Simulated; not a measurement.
# Si2W (I4/mmm): energy less the reference against strain, fitted and tested on a withheld row

System: Si2W (I4/mmm), 2 Si and 1 W in the cell. From the study “Si2W (I4/mmm): modes against uniaxial strain along c”.

Method: DFT PBEsol, scalar-relativistic, plane waves, PAW; PAW set soft_1. Settings shared by all rows: cutoff 420 eV. Spin-orbit coupling is left out, which can matter for the heavy elements here. The PAW files were made for PBE; the program adapts parts of them to the functional of the run, but their partial waves stay those of PBE, an approximation that was not tested in this session. Only the zone centre was solved, so an instability at another wavevector cannot show here.

Stress is positive in compression; energies are extrapolated to zero smearing, and E0 is that at rest; the edges not held and the atoms are relaxed in each cell; all runs use 20×20×20 k points and Methfessel-Paxton smearing of 0.2 eV.

Computed values, one withheld:

| strain (%) | energy less the reference (meV/atom) |
| --- | --- |
| -4 | 39.85 |
| -3 | 21.74 |
| -2 | 9.37 |
| -1 | 2.28 |
| 0 | 0.00 |
| 1 | 2.12 |
| 2 | ? |
| 3 | 17.89 |
| 4 | 30.74 |

Choose a law, fit it, and give the withheld energy less the reference (strain = 2 %).

**Law.** Counted from rest, the energy starts with the square of the strain, and a cubic term holds the first anharmonic part. In symbols, E = c2 x² + c3 x³, x in %, with energy less the reference in meV/atom.

**Fit.** Least squares on 7 rows gives c2 = 2.2048 and c3 = -0.071177.

| strain (%) | computed | fit | computed − fit |
| --- | --- | --- | --- |
| -4 | 39.85 | 39.832 | 0.018 |
| -3 | 21.74 | 21.765 | -0.025 |
| -2 | 9.37 | 9.389 | -0.019 |
| -1 | 2.28 | 2.276 | 0.004 |
| 1 | 2.12 | 2.134 | -0.014 |
| 3 | 17.89 | 17.921 | -0.031 |
| 4 | 30.74 | 30.721 | 0.019 |

The cubic term is negative, so stretching costs less than compression of the same size.

**Prediction.** At strain = 2 % the law predicts 8.250 meV/atom. The computed value is 8.23 meV/atom, 0.020 below the prediction. The row lies between fitted rows, so this is an interpolation. The miss is about equal to the rms residual of the fit, 0.020.

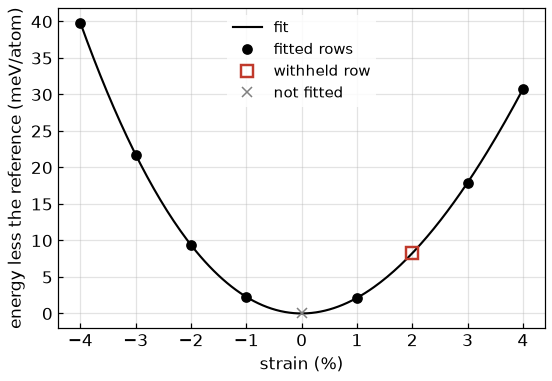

The rows, the fitted law and the withheld row.

Measured cost of this study's runs, whether or not they are used above (PBEsol, Si2W, 3 atoms, cutoff 420 eV), all on 4 threads of Arm Neoverse V1, shared host:

| run | k-mesh | runs | wall time |
| --- | --- | --- | --- |
| cell relaxation | 18×18×18 | 1 | 23 s |
| cell relaxation | 20×20×20 | 9 | 25 to 34 s each |
| DFPT phonons | 20×20×20 | 9 | 91 s to 1.8 min each |

[Hosts, paths, dates, database ids (printed as entryN), source tags and the programs' standing remarks are cut or masked in the printed files.]
